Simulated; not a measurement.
# As on the N site in Ge₃N₄: how the atoms around it move

As on the N site in Ge₃N₄, a crystal with space group P6₃/m: charge state +1, in a supercell of 56 atoms whose total spin moment was set to 1 μB. The atoms were relaxed with PBEsol.

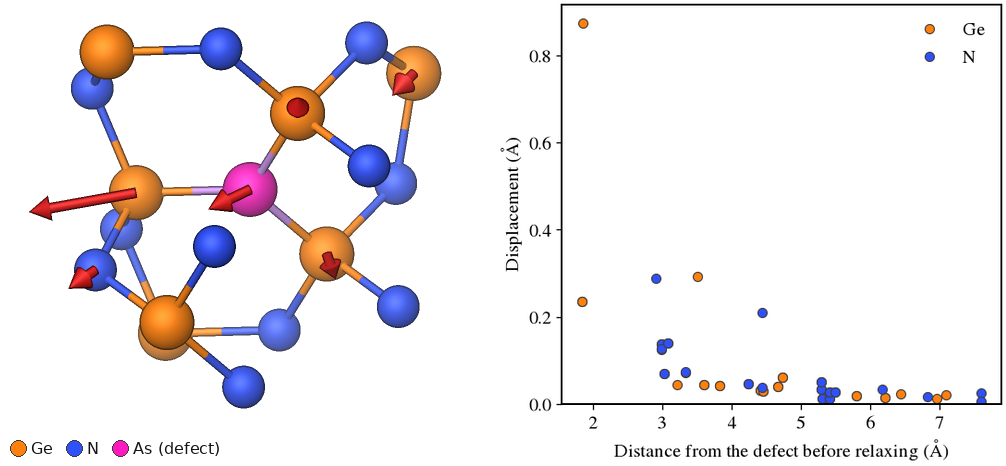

Left: the surroundings of the defect before relaxing, with arrows 2 times as long as the displacements. Right: how far each other atom moves.

The nearest neighbours of the As atom are three Ge. Their distance from it grows from 1.84 to 2.29 Å on average. They don't all do so alike: afterwards they lie between 2.24 and 2.39 Å away. As itself leaves the site's centre by 0.39 Å. The largest displacement of another atom is 0.87 Å; beyond 4.0 Å, half the shortest distance between a defect and its periodic image, no atom moves by more than 0.21 Å.

Cost of the run (relaxation of atoms, PBEsol, spin-polarised, Ge24AsN31, 56 atoms, charge +1, k-mesh 1×1×1, cutoff 420 eV): 3.7 min of wall time on 4 threads of Arm Neoverse V1, shared host.
